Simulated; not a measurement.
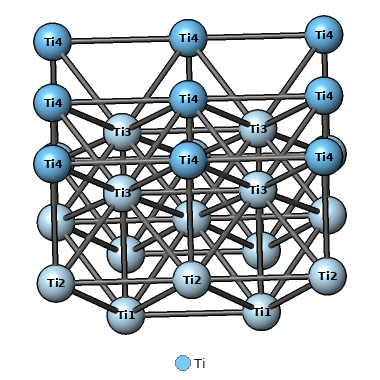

The system is Cl on a Ti(110) slab cut from the Fm-3m phase, its upper half relaxed before the scan (4 atoms of substrate and one adsorbate in a 1 × 1 cell); the picture shows it without the atoms that are moved over the map. Cl is moved over the surface cell; relaxed at each place: the height of the adsorbate's atoms; substrate rigid; the origin of the map has the adsorbate above Ti4. Places are given modulo a cell vector. The map is drawn in real space over the plane of the surface. The grid has 6 × 8 points; 20 points were computed and 28 follow by symmetry. All energies are given in eV relative to the lowest grid point. With one adsorbate in each 1 × 1 cell, its nearest image is 2.9 Å away, so neighbouring adsorbates interact. The calculation used DFT PBE, scalar-relativistic, plane waves, PAW. Settings: cutoff 420 eV, k-mesh 9×7×1, gaussian smearing 0.1 eV, no spin polarisation.

Range: position of Cl5 along the first surface vector from 0.000 to 0.833; position of Cl5 along the second surface vector from 0.000 to 0.875.

> Predict the map.

The lowest grid point is at a bridge site between two Ti atoms, (3/6, 0/8) of the cell vectors. The highest grid point, (0/6, 2/8) of the cell vectors [nearest 1 Ti at 2.23 Å], lies 0.78 eV above the lowest. On the interpolated surface the easiest way out of the lowest well to its copy in the next cell or period passes a barrier of about 0.3 eV. At the lowest point the adsorbate has 2 Ti at 2.37 Å as nearest neighbours, at the highest 1 Ti at 2.23 Å. Its relaxed height above the top atom is 1.87 Å at the lowest and 1.98 Å at the highest point.

```tsv
second ↓, first →	0/6	1/6	2/6	3/6	4/6	5/6
7/8	0.70	0.62	0.36	0.03	0.36	0.62
6/8	0.78	0.71	0.44	0.09	0.44	0.71
5/8	0.77	0.71	0.45	0.14	0.45	0.71
4/8	0.52	0.52	0.41	0.30	0.41	0.52
3/8	0.77	0.71	0.45	0.14	0.45	0.71
2/8	0.78	0.71	0.44	0.09	0.44	0.71
1/8	0.70	0.62	0.36	0.03	0.36	0.62
0/8	0.67	0.59	0.33	0.00	0.33	0.59
```

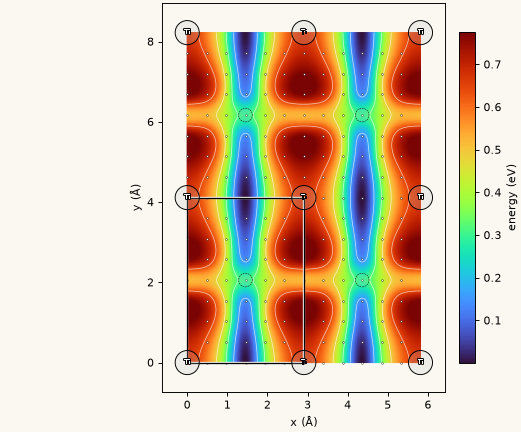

In the figure: a smooth colour map with a few white contour lines, dots at the grid points, labelled circles for the atoms of the top layer and small ones for the second layer, the outline of one cell of the 2 × 2 shown. Between grid points the surface is interpolated.

Time for the 20 points that were run: 21 min on 1 thread of Arm Neoverse V2, on a shared host.

PAW datasets: the set soft_1.
